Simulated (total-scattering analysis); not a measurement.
# Pair distribution function of glassy 63SiO₂–13GeO₂–24Nd₂O₃ (mol %)

601 atoms of glassy 63SiO₂–13GeO₂–24Nd₂O₃ (mol %) at 300 K were simulated by classical molecular dynamics, Morse and Coulomb pair potential with partial charges (Pedone, Malavasi, Menziani, Cormack and Segre, J. Phys. Chem. B 110, 11780 (2006)). The density is 4.27 g/cm³. All curves are averages over 8.0 ps. How it was made: 601 atoms placed at random at 4.16 g/cm³, melted at 3500 K for 8 ps, cooled at 200 K/ps. So fast a quench leaves no time for crystals.

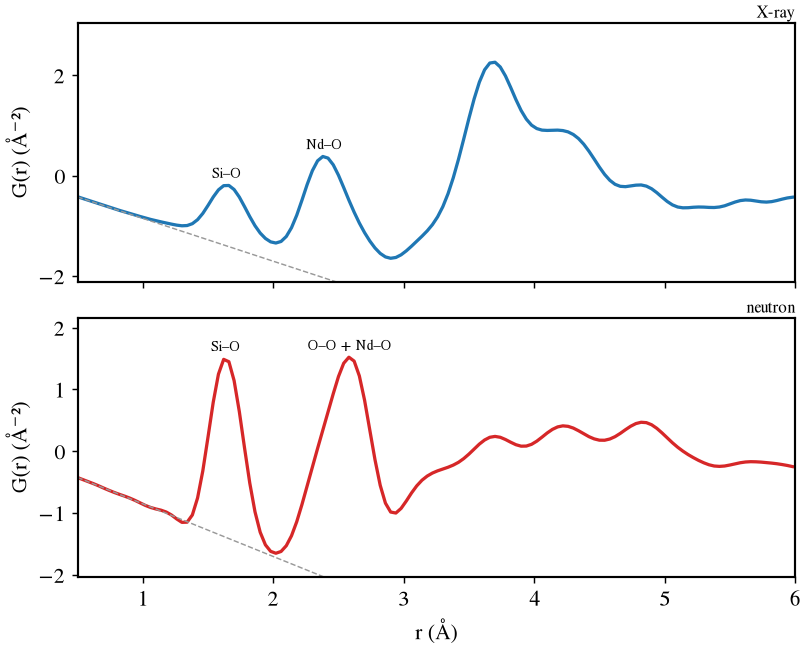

In the X-ray curve the peak at 1.64 Å comes mainly from Si–O pairs and that at 2.39 Å from Nd–O pairs. In the neutron curve the peak at 1.63 Å comes mainly from Si–O pairs and that at 2.58 Å from O–O and Nd–O pairs together. X-rays bring out Nd–Nd (23 % of their weight at Q = 0, 3 % for neutrons), neutrons O–O (40 % against 9 %). At small r no two atoms meet, and G(r) follows −4πρ₀r (dashed) with ρ₀ = 0.0679 atoms per Å³. Measured curves are checked by that slope. The curves include the broadening of a measurement up to Q = 22 Å⁻¹ with a Lorch window.

Run time: 44 s on 1 thread of Arm Neoverse V2, shared host (LAMMPS, dynamics of 19608 steps in all, Nd82Si109Ge23O387, 601 atoms).
